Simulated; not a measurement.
# CH2Cl2 on GaSb (110), part 2 of 4

Aim: for GaSb, adsorb CH2Cl2 from several starts and take the binding apart.

DFT PBE+D3(BJ), scalar-relativistic, plane waves, PAW. The steps go on from the part before.

**3. CH2Cl2, upright, over a bridge (Ga-Ga) site**

The COD entry's cell or inner coordinates are ideal or old and differ from later refinements, so a difference from it is no clean test against experiment.

The input, input.yaml:

```yaml
crystal:
  lattice:
    - [8.6680824697, 0.0, 0.0]
    - [0.0, 6.1292598942, 0.0]
    - [0.0, 0.0, 27.4044618523]
  atoms:
    - { symbol: Ga, position: [0.25, 0.5, 0.2919232658] }
    - { symbol: Ga, position: [0.75, 0.5, 0.2919232658] }
    - { symbol: Sb, position: [0.5, 0.25, 0.2919232658] }
    - { symbol: Sb, position: [0.0, 0.25, 0.2919232658] }
    - { symbol: Ga, position: [0.5, 0.0, 0.3709987327] }
    - { symbol: Ga, position: [0.0, 0.0, 0.3709987327] }
    - { symbol: Sb, position: [0.75, 0.75, 0.3709987327] }
    - { symbol: Sb, position: [0.25, 0.75, 0.3709987327] }
    - { symbol: Ga, position: [0.75, 0.5081177981, 0.4552256829] }
    - { symbol: Ga, position: [0.25, 0.5081177981, 0.4552256829] }
    - { symbol: Sb, position: [0.0, 0.257636995, 0.4498954833] }
    - { symbol: Sb, position: [0.5, 0.257636995, 0.4498954833] }
    - { symbol: Ga, position: [0.0, -0.0593649517, 0.514445249] }
    - { symbol: Ga, position: [0.5, -0.0593649517, 0.514445249] }
    - { symbol: Sb, position: [0.25, 0.7227452507, 0.5405734878] }
    - { symbol: Sb, position: [0.75, 0.7227452507, 0.5405734878] }
    - { symbol: Cl, position: [0.75, -0.0593649517, 0.7413948004] }
    - { symbol: C, position: [0.6755376384, -0.189591508, 0.6884216748] }
    - { symbol: Cl, position: [0.75, -0.0593649517, 0.6354485492] }
    - { symbol: H, position: [0.7103281368, -0.3637731323, 0.6884216748] }
    - { symbol: H, position: [0.547810082, -0.177913881, 0.6884216748] }
basis:
  ecutwfc: 420
kpoints:
  mp_grid: { grid: [2, 3, 1] }
hamiltonian:
  xc: pbe
  dispersion: d3bj
scf:
  occupations: { method: gaussian, width: 0.1 }
output:
  forces: true
  eigenvalues: true
  write_density: true
  write_potential: true
  elf: true
  volumetric_format: npy
relax:
  adjacent_minimum: "off"
  f_tol: 0.04
  max_steps: 100
  constraints: [{ sites: [0, 1, 2, 3, 4, 5, 6, 7] }]
efield:
  axis: 3
  dipole_correction: true
  ramp_width: 0.04
```

Command:

```bash
$ dft run input.yaml --threads 4 --pin off --max-ram 10240MiB --backend cpu --events-out ev --progress --plain --runs-dir out
```

Standard output:

```text
Warning: RAYON_NUM_THREADS=4 ignored (pool sized by the plan → 4); use --threads N
Engine: dft, x86_64-unknown-linux-gnu
Pseudopotentials: kind: paw
Pseudopotential: Ga, paw, valence charge 13, recommended cutoff 420 eV (normal), Ga.paw
Pseudopotential: Sb, paw, valence charge 15, recommended cutoff 420 eV (normal), Sb.paw
Pseudopotential: Cl, paw, valence charge 7, recommended cutoff 420 eV (normal), Cl.paw
Pseudopotential: C, paw, valence charge 4, recommended cutoff 420 eV (normal), C.paw
Pseudopotential: H, paw, valence charge 1, recommended cutoff 420 eV (normal), H.paw
Functional definition: PBE
  parameter kappa = 0.804
  parameter beta = 0.06672455060314922
  exchange = pbe_x(kappa = kappa, mu = beta*pi^2/3)
  correlation = pbe_c(beta = beta)
Crystal: 21 atoms, lattice volume = 1455.970 Å³
Basis set: ecut = 420 eV, 28411 PW (Γ), exchange–correlation on 120×90×384 points (8 copies of the dense FFT grid, shifted against one another)
Bands: 147, of which v1, the nominal top of the filled ones, is band 122 counted from 1 (121 counted from 0)
Symmetry: 1 space group operations
Space group: P1 (ITA 1), of the structure as read, at distance tolerance 1.1e-4 Å
k-points: 4 of 6 (time reversal used)
Non-local potential: Ga, projectors of the file, l = 0: 2, l = 1: 2, l = 2: 3, l = 3: 1
Non-local potential: Sb, projectors of the file, l = 0: 2, l = 1: 2, l = 2: 2, l = 3: 2
Non-local potential: Cl, projectors of the file, l = 0: 2, l = 1: 2, l = 2: 2
Non-local potential: C, projectors of the file, l = 0: 2, l = 1: 2, l = 2: 1
Non-local potential: H, projectors of the file, l = 0: 2, l = 1: 1
PAW form: soft (Blöchl's): semilocal exchange-correlation on the pseudo side does not see the compensation charge
PAW one-centre angular grid: Ga, 590 points (default); XC on 64 Gauss nodes
PAW one-centre angular grid: Sb, 590 points (default); XC on 64 Gauss nodes
PAW one-centre angular grid: Cl, 110 points (default); XC on 64 Gauss nodes
PAW one-centre angular grid: C, 110 points (default); XC on 64 Gauss nodes
PAW one-centre angular grid: H, 110 points (default); XC on 64 Gauss nodes
Initial density: superposition of atomic densities (neutral atoms: chi_scale 0, normalization atom), corrected by the library's trained network
Initial wavefunctions: pseudopotential atomic-orbital guess
Functional: x = pbe(κ = 0.804, μ = 0.2195149727645171), c = pbe(β = 0.06672455060314922)
SCF iter   1: F=—  HF=-84584.727249 eV  |F-HF|=—  |Δ(HF+E_count)|=         —  Δρ=1.98e-3  dr2=2.94e-1  ethr=1.77e-3  p=-0.055 e·Å  D=-6.83e-3 V/Å  ΔV_dip=0.19 eV  dr2_dipole=2.09e-4  V_vac-E_F(+/−)=4.71/4.52 eV  ⟨swp⟩=6.2  Hψ=2470  notcnv=0  defer=12
efield: sawtooth ramp at fractional position 0.9967 (placed from the atoms, in the widest stretch of the axis that holds none; the zero of the levels goes with the place), width 0.0400; the density the first Hamiltonian is built on has a dipole p = -0.055 e·Å; the dipole correction subtracts the counter field D = -6.83e-3 V/Å, which shifts the + side's vacuum level by +0.19 eV against the − side's; the planar-averaged density in the ramp window peaks in size at 5.7e-6 e/Å³
preconditioner: auto → Resta (q_TF=auto, 2.026 Å⁻¹)  ε∞=1.9  [insulator: Δε(μ)=0.376 eV  Ē_g=13.009 eV  σ=0.100 eV  W_gap=0.99  n_scr=194 (ndim 8)  ℏωp=12.5 eV  f_vac=0.592  D(μ)=0.16/eV (n_scr^D=0)  ε∞_Penn≈1.9  vacuum switching on, ρ_ref=1.2e-2 e/Å³]
SCF iter   2: F=—  HF=-84584.662602 eV  |F-HF|=—  |Δ(HF+E_count)|=   6.46e-2  Δρ=1.12e-3  dr2=2.23e-1  ethr=1.21e-4  p=0.030 e·Å  D=3.67e-3 V/Å  ΔV_dip=-0.10 eV  dr2_dipole=1.06e-1  V_vac-E_F(+/−)=4.25/4.35 eV  ⟨swp⟩=2.0  Hψ=819  notcnv=0  defer=69
preconditioner: auto → LDOS  [insulator: Δε(μ)=0.301 eV  Ē_g=13.003 eV  σ=0.100 eV  W_gap=0.96  n_scr=194 (ndim 8)  ℏωp=12.5 eV  f_vac=0.592  D(μ)=0.73/eV (n_scr^D=2)  ε∞_Penn≈1.9  β→1.0]
SCF iter   3: F=—  HF=-84584.657862 eV  |F-HF|=—  |Δ(HF+E_count)|=   4.74e-3  Δρ=8.13e-4  dr2=1.08e-1  ethr=9.15e-5  p=0.269 e·Å  D=3.34e-2 V/Å  ΔV_dip=-0.92 eV  dr2_dipole=5.72e-2  V_vac-E_F(+/−)=3.53/4.44 eV  ⟨swp⟩=3.2  Hψ=885  notcnv=0  defer=68
SCF iter   4: F=—  HF=-84584.644737 eV  |F-HF|=—  |Δ(HF+E_count)|=   1.31e-2  Δρ=4.79e-4  dr2=1.75e-2  ethr=4.41e-5  p=0.190 e·Å  D=2.37e-2 V/Å  ΔV_dip=-0.65 eV  dr2_dipole=4.85e-3  V_vac-E_F(+/−)=3.78/4.43 eV  ⟨swp⟩=2.2  Hψ=701  notcnv=0  defer=65
SCF iter   5: F=—  HF=-84584.642502 eV  |F-HF|=—  |Δ(HF+E_count)|=   2.24e-3  Δρ=1.13e-4  dr2=1.70e-3  ethr=7.18e-6  p=0.172 e·Å  D=2.14e-2 V/Å  ΔV_dip=-0.59 eV  dr2_dipole=7.20e-4  V_vac-E_F(+/−)=3.83/4.41 eV  ⟨swp⟩=2.0  Hψ=681  notcnv=0  defer=65
SCF iter   6: F=—  HF=-84584.642354 eV  |F-HF|=—  |Δ(HF+E_count)|=   1.48e-4  Δρ=5.17e-5  dr2=1.37e-4  ethr=6.95e-7  p=0.165 e·Å  D=2.06e-2 V/Å  ΔV_dip=-0.56 eV  dr2_dipole=3.68e-5  V_vac-E_F(+/−)=3.85/4.41 eV  ⟨swp⟩=2.0  Hψ=680  notcnv=0  defer=65
SCF iter   7: F=-84584.642346 eV  HF=-84584.642347 eV  |F-HF|=1.34e-6  |Δ(HF+E_count)|=   6.94e-6  Δρ=1.70e-5  dr2=8.83e-6  ethr=1.64e-8  p=0.163 e·Å  D=2.03e-2 V/Å  ΔV_dip=-0.56 eV  dr2_dipole=1.35e-7  V_vac-E_F(+/−)=3.85/4.41 eV  ⟨swp⟩=19.8  Hψ=6218  notcnv=0
SCF 1 converged in 7 iterations: F = -84584.642346 eV  dr2 = 8.83e-6
relax step   1: F+E_penalty+E_count = -84584.64234587 eV  Δ(F+E_penalty+E_count) = +0.000e0 eV  max|allowed force component| = 8.158e-1 eV/Å  Δτ_max = 0.0000 Å  (7 SCF iters, dr2 threshold 4.00e-5 eV, accepted)
[... from here on, the SCF cycles and remarks between the steps are left out, and one step in 2 is shown ...]
relax step   2: F+E_penalty+E_count = -84584.84706824 eV  Δ(F+E_penalty+E_count) = -2.047e-1 eV  max|allowed force component| = 3.423e-1 eV/Å  Δτ_max = 0.1947 Å  (6 SCF iters, dr2 threshold 4.16e-5 eV, accepted)
relax step   4: F+E_penalty+E_count = -84584.97777886 eV  Δ(F+E_penalty+E_count) = -4.750e-2 eV  max|allowed force component| = 2.401e-1 eV/Å  Δτ_max = 0.2000 Å  (6 SCF iters, dr2 threshold 1.17e-5 eV, accepted)
relax step   6: F+E_penalty+E_count = -84585.02677052 eV  Δ(F+E_penalty+E_count) = -2.045e-2 eV  max|allowed force component| = 1.916e-1 eV/Å  Δτ_max = 0.2000 Å  (6 SCF iters, dr2 threshold 4.62e-5 eV, accepted)
relax step   8: F+E_penalty+E_count = -84585.05373777 eV  Δ(F+E_penalty+E_count) = -1.370e-2 eV  max|allowed force component| = 1.145e-1 eV/Å  Δτ_max = 0.1966 Å  (6 SCF iters, dr2 threshold 3.19e-6 eV, accepted)
relax step  10: F+E_penalty+E_count = -84585.08132265 eV  Δ(F+E_penalty+E_count) = -1.462e-2 eV  max|allowed force component| = 1.519e-1 eV/Å  Δτ_max = 0.1950 Å  (6 SCF iters, dr2 threshold 2.84e-5 eV, accepted)
relax step  12: F+E_penalty+E_count = -84585.11862208 eV  Δ(F+E_penalty+E_count) = -1.794e-2 eV  max|allowed force component| = 5.835e-2 eV/Å  Δτ_max = 0.1955 Å  (6 SCF iters, dr2 threshold 2.99e-6 eV, accepted)
relax step  14: F+E_penalty+E_count = -84585.15439173 eV  Δ(F+E_penalty+E_count) = -1.861e-2 eV  max|allowed force component| = 8.809e-2 eV/Å  Δτ_max = 0.1980 Å  (7 SCF iters, dr2 threshold 2.13e-6 eV, accepted)
relax step  16: F+E_penalty+E_count = -84585.19352827 eV  Δ(F+E_penalty+E_count) = -2.000e-2 eV  max|allowed force component| = 8.444e-2 eV/Å  Δτ_max = 0.1972 Å  (6 SCF iters, dr2 threshold 1.27e-5 eV, accepted)
relax step  18: F+E_penalty+E_count = -84585.22741987 eV  Δ(F+E_penalty+E_count) = -1.536e-2 eV  max|allowed force component| = 7.095e-2 eV/Å  Δτ_max = 0.1938 Å  (6 SCF iters, dr2 threshold 2.46e-6 eV, accepted)
relax step  20: F+E_penalty+E_count = -84585.24771281 eV  Δ(F+E_penalty+E_count) = -1.035e-2 eV  max|allowed force component| = 1.186e-1 eV/Å  Δτ_max = 0.1914 Å  (6 SCF iters, dr2 threshold 8.50e-6 eV, accepted)
relax step  22: F+E_penalty+E_count = -84585.25400959 eV  Δ(F+E_penalty+E_count) = -3.009e-3 eV  max|allowed force component| = 1.484e-1 eV/Å  Δτ_max = 0.0669 Å  (5 SCF iters, dr2 threshold 4.88e-5 eV, accepted)
relax step  24: F+E_penalty+E_count = -84585.25797328 eV  Δ(F+E_penalty+E_count) = -1.981e-3 eV  max|allowed force component| = 1.676e-1 eV/Å  Δτ_max = 0.1379 Å  (5 SCF iters, dr2 threshold 5.69e-6 eV, accepted)
relax step  26: F+E_penalty+E_count = -84585.26342491 eV  Δ(F+E_penalty+E_count) = -2.305e-3 eV  max|allowed force component| = 1.489e-1 eV/Å  Δτ_max = 0.1702 Å  (7 SCF iters, dr2 threshold 8.99e-6 eV, accepted)
relax step  28: F+E_penalty+E_count = -84585.26636295 eV  Δ(F+E_penalty+E_count) = -1.637e-3 eV  max|allowed force component| = 5.998e-2 eV/Å  Δτ_max = 0.0302 Å  (5 SCF iters, dr2 threshold 2.41e-5 eV, accepted)
relax step  30: F+E_penalty+E_count = -84585.26775059 eV  Δ(F+E_penalty+E_count) = -7.928e-4 eV  max|allowed force component| = 5.254e-2 eV/Å  Δτ_max = 0.0877 Å  (7 SCF iters, accepted)
relax step  32: F+E_penalty+E_count = -84585.27088976 eV  Δ(F+E_penalty+E_count) = -1.348e-3 eV  max|allowed force component| = 1.653e-1 eV/Å  Δτ_max = 0.1965 Å  (7 SCF iters, dr2 threshold 5.09e-6 eV, accepted)
relax step  34: F+E_penalty+E_count = -84585.27804490 eV  Δ(F+E_penalty+E_count) = -4.742e-3 eV  max|allowed force component| = 3.415e-2 eV/Å  Δτ_max = 0.1977 Å  (7 SCF iters, dr2 threshold 4.45e-6 eV, accepted)
relax step  36: F+E_penalty+E_count = -84585.28093050 eV  Δ(F+E_penalty+E_count) = -2.885e-3 eV  max|allowed force component| = 7.902e-2 eV/Å  Δτ_max = 0.1942 Å  (8 SCF iters, accepted)
relax step  38: F+E_penalty+E_count = -84585.28704351 eV  Δ(F+E_penalty+E_count) = -2.416e-3 eV  max|allowed force component| = 1.094e-1 eV/Å  Δτ_max = 0.1900 Å  (6 SCF iters, dr2 threshold 1.32e-5 eV, accepted)
relax step  40: F+E_penalty+E_count = -84585.29087369 eV  Δ(F+E_penalty+E_count) = -1.678e-3 eV  max|allowed force component| = 1.344e-1 eV/Å  Δτ_max = 0.1884 Å  (6 SCF iters, dr2 threshold 1.42e-5 eV, accepted)
relax step  42: F+E_penalty+E_count = -84585.29212240 eV  Δ(F+E_penalty+E_count) = -4.440e-4 eV  max|allowed force component| = 9.429e-2 eV/Å  Δτ_max = 0.0391 Å  (5 SCF iters, dr2 threshold 1.31e-5 eV, accepted)
relax step  44: F+E_penalty+E_count = -84585.29310365 eV  Δ(F+E_penalty+E_count) = -4.498e-4 eV  max|allowed force component| = 1.681e-2 eV/Å  Δτ_max = 0.1399 Å  (8 SCF iters, accepted)
relax step  46: F+E_penalty+E_count = -84585.29346066 eV  Δ(F+E_penalty+E_count) = -2.199e-4 eV  max|allowed force component| = 1.962e-2 eV/Å  Δτ_max = 0.0074 Å  (6 SCF iters, accepted)
WARN: The output density's exchange-correlation potential varies sharply where the density is thin. Do not read a vacuum level from v_tot or v_xc, or from such a field of the output density. On a cell that repeats whose density bears no net charge and no dipole along the vacuum's axis use v_es (v_loc + v_h of the components); under efield.dipole_correction with no amplitude use v_es + v_field, which holds any external_charges[].barrier, or the levels of the report's work_function block, which leave it out; under a non-zero efield.amplitude the vacuum is tilted and has no level; on a cell that repeats and bears such a dipole with no correction it is tilted too, and efield.dipole_correction with no amplitude gives each side of its ramp a level where efield: is served; in a cell that repeats whose density bears a net charge (total_charge, or a fill off its count) it is curved and has none; of a slab under crystal.periodic whose density bears no net charge use v_es, which has a level on each side, short of where the two are joined; of another it falls or rises all the way out and has none; of a slab beside external_charges read slab_vacuum_level instead, which it has where they leave it neutral. The grid or the basis barely resolves most such structure, and the values can differ between equally converged runs; as a rule a tighter scf.convergence.dr2_threshold does not remove it. Where the density itself ripples (under the LDA too) a higher basis.ecutwfc lessens it. The files hold the spikes' plane waves up to the density's cutoff. Files: v_tot_of_output_density and the like, and their columns of v_z.tsv (output.write_potential); v_xc_of_output_density and the like, and their columns of v_comp_z.tsv (output.write_potential_components). Measured: with its Gaussian average of σ = 0.25 Å subtracted twice, the exchange-correlation potential is over 0.1 eV at 608 of the grid points where the equally averaged density (valence and model cores) is under 1e-3 e/Å³, and 0.976 eV at the most among them, at an averaged density of 9.4e-4 e/Å³. The input density's (outcome.potential() and, of a run that writes arrays, v_tot and v_xc) is over 0.1 eV, so measured, at 602 points of its own thin density, 0.977 eV at the most. See output.write_potential in the manual, Limitations
SCF converged after 6 iterations
Free energy (F): -84585.293461 eV
Harris-Foulkes:  -84585.293461 eV  (|F-HF|=8.44e-10)
Internal energy: -84585.290507 eV  (E = F + TS)
E sigma→0 (E₀):  -84585.291984 eV
Entropy (-TS):   -0.002953 eV (-0.141 meV/atom)
Fermi energy:    0.204780 eV
Dipole field:    D = 0.038805 V/Å  (p = 0.312232 e·Å, saw-weighted, corrected)
Work function:   Φ+ = 3.3615 eV   Φ− = 4.4249 eV
Levels:          The Fermi level and band energies are counted from a zero that moves with the ramp; work functions are not
--- Per-component energies (eV) ---
  E_band       = -3920.761480
  E_kinetic    = 3011.779798
  E_local      = -225318.787502  (includes V_loc(G=0)·N_el)
  E_nonlocal   = 6376.998731
  E_hartree    = 110386.452258
  E_xc         = -1932.547915
  E_vxc        = -1548.700213  (∫ρ·V_xc dr)
  E_paw        = -53926.109836  (= ΣΔE_a)
  E_vpaw       = -7237.937320  (= ΣTr[D̂ρ^β])
  E_aug_tail   = -0.003500  (compensation charges beyond the density's cutoff)
  E_efield     = 0.006058  (sawtooth field / dipole correction)
  E_vefield    = 22.986896  (∫n·V_field dr)
  E_ewald      = 76821.210957
  E_disp       = -4.289556  (pairwise vdW)
  E_smearing   = -0.002953  (= −TS)
  E_closure    = 0.000000  (closes the sum)
  Σ components = -84585.293461   (vs F -84585.293461, Δ=0.00e0)
--- Forces (eV/Å), atoms counted from 1 ---
  atom   1  Ga     0.00345697    -0.65132468     0.96598476
  atom   2  Ga    -0.00441323    -0.63387610     0.95358059
  atom   3  Sb     0.01085874     0.01442427    -1.16191142
  atom   4  Sb    -0.01082822     0.01626856    -1.14894539
  atom   5  Ga    -0.03590226     0.27391985     0.28651161
  atom   6  Ga     0.03551772     0.27819814     0.30425882
  atom   7  Sb     0.00125977     0.36412935    -0.13271743
  atom   8  Sb     0.00136014     0.34110891    -0.06811675
  atom   9  Ga     0.00036933     0.00098106     0.00293123
  atom  10  Ga    -0.00001047    -0.00101527     0.00032503
  atom  11  Sb     0.00127487     0.00030993    -0.00079812
  atom  12  Sb    -0.00199178     0.00048308     0.00158588
  atom  13  Ga    -0.00171764    -0.00163064    -0.00080568
  atom  14  Ga     0.00010779    -0.00088170    -0.00030359
  atom  15  Sb     0.00027351    -0.00188428    -0.00196530
  atom  16  Sb    -0.00373173    -0.00531528    -0.00337112
  atom  17  Cl    -0.01962384    -0.00417907     0.00722166
  atom  18  C     -0.00135950     0.00714459    -0.00280431
  atom  19  Cl     0.01849644     0.00118616     0.00710236
  atom  20  H      0.00249415    -0.00122033    -0.00106405
  atom  21  H      0.00411322     0.00321031    -0.00669490
  max |Σ_I F_I| component: 3.68e-5 eV/Å
--- Band table (eV) ---
[... 4 lines left out ...]
--- Relaxed structure (46 steps of the walk, 46 accepted, 0 SCFs on fresh bases) ---
  F+E_penalty+E_count = -84585.29346066 eV   max|allowed force component| = 1.962e-2 eV/Å
  atoms:
    - { symbol: Ga, position: [0.25, 0.5, 0.2919232658] }
    - { symbol: Ga, position: [0.75, 0.5, 0.2919232658] }
    - { symbol: Sb, position: [0.5, 0.25, 0.2919232658] }
    - { symbol: Sb, position: [0.0, 0.25, 0.2919232658] }
    - { symbol: Ga, position: [0.5, 0.0, 0.3709987327] }
    - { symbol: Ga, position: [0.0, 0.0, 0.3709987327] }
    - { symbol: Sb, position: [0.75, 0.75, 0.3709987327] }
    - { symbol: Sb, position: [0.25, 0.75, 0.3709987327] }
    - { symbol: Ga, position: [0.7495956355033716, 0.5004983507787083, 0.4534959713597231] }
    - { symbol: Ga, position: [0.24985820997323388, 0.5134039480555593, 0.4560895038339462] }
    - { symbol: Sb, position: [0.0022344961949573297, 0.2575574889601384, 0.44994769524878836] }
    - { symbol: Sb, position: [0.4974171057063299, 0.2573865044326713, 0.4496444040150036] }
    - { symbol: Ga, position: [0.0007520852401479415, -0.05563712765149314, 0.5153698617339174] }
    - { symbol: Ga, position: [0.5015083621169315, -0.05296351713831794, 0.5158298838910618] }
    - { symbol: Sb, position: [0.25120476264616143, 0.7268312284574115, 0.5418532658572252] }
    - { symbol: Sb, position: [0.7512226402804852, 0.7187704416760349, 0.5373656173236301] }
    - { symbol: Cl, position: [0.8916317111256151, 0.2374693529318452, 0.6181395003935818] }
    - { symbol: C, position: [0.7127945349444241, 0.12131627254899945, 0.6363817677115959] }
    - { symbol: Cl, position: [0.5487569310182988, 0.2405310901954811, 0.6071312699755508] }
    - { symbol: H, position: [0.714674578022225, -0.05183009740858989, 0.6263326545952201] }
    - { symbol: H, position: [0.6994997119837917, 0.14679634750626305, 0.67558207464028] }
```

It took 12 min on 4 threads of Intel Xeon 6975P-C (Granite Rapids), shared host; peak memory 3.5 GiB.

The steps of the relaxation:

```csv
step,energy from step 1 (eV/cell),largest force component (eV/Å)
1,0.0000,0.8158
2,-0.2047,0.3423
3,-0.2879,0.2574
4,-0.3354,0.2401
5,-0.3640,0.2305
6,-0.3844,0.1916
7,-0.3977,0.1041
8,-0.4114,0.1145
9,-0.4244,0.1686
10,-0.4390,0.1519
11,-0.4583,0.0912
12,-0.4763,0.0583
13,-0.4934,0.0721
14,-0.5120,0.0881
15,-0.5312,0.1125
16,-0.5512,0.0844
17,-0.5697,0.0660
18,-0.5851,0.0709
19,-0.5950,0.0922
20,-0.6054,0.1186
21,-0.6087,0.2209
22,-0.6117,0.1484
23,-0.6136,0.1122
24,-0.6156,0.1676
25,-0.6188,0.1261
26,-0.6211,0.1489
27,-0.6224,0.1552
28,-0.6240,0.0600
29,-0.6246,0.0261
30,-0.6254,0.0525
31,-0.6272,0.0713
32,-0.6285,0.1653
33,-0.6310,0.1050
34,-0.6357,0.0341
35,-0.6357,0.0341
36,-0.6386,0.0790
37,-0.6423,0.1150
38,-0.6447,0.1094
39,-0.6469,0.1252
40,-0.6485,0.1344
41,-0.6493,0.1240
42,-0.6498,0.0943
43,-0.6503,0.0541
44,-0.6508,0.0168
45,-0.6509,0.0637
46,-0.6511,0.0196
```

Step 1 is the start.

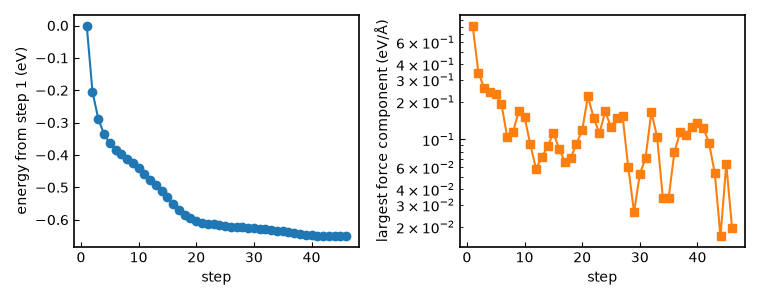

Energy and largest force along the relaxation.

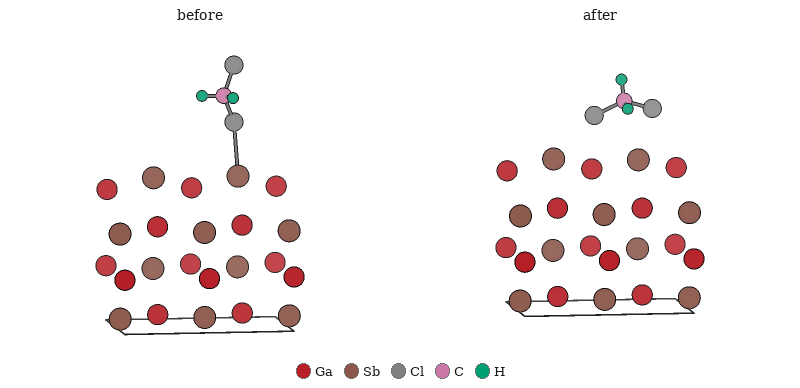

Before and after, at one scale.

This gives gap on the mesh 0.30 eV (a mesh can miss band crossings, so it may be none); dipole along +c 0.312 e·Å per cell.

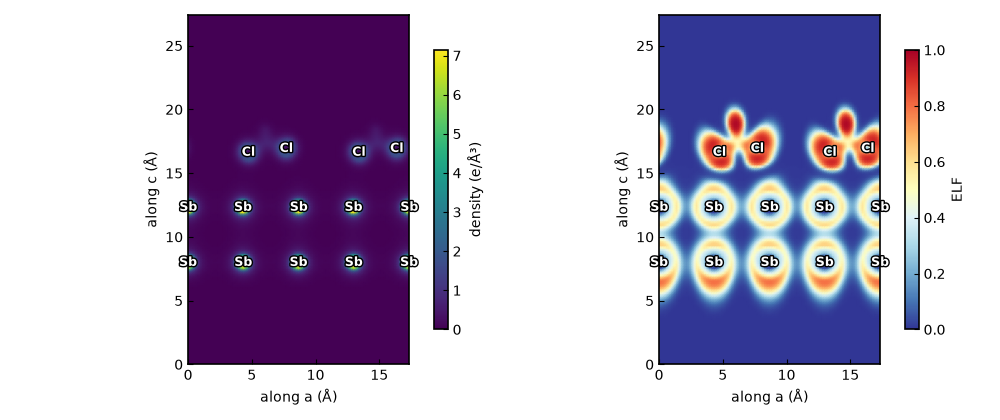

Density (left) and ELF (right) in a lattice plane of the grid's cell (edges 8.67 and 27.40 Å, at 0.237 of the third edge), which holds Sb and Cl. Only atoms in the plane are labelled; the density scale stops at 7.14 e/Å³. Both are smooth fields of the valence electrons: close to the nuclei they are not physical.

Maxima of ELF outside the ion cores: 1.00 at H; 0.93 beside Cl, off the lines to its neighbours, 0.8 Å from Cl; 0.88 outside the outer layer, 1.7 Å from Sb.

[end of part 2 of 4]
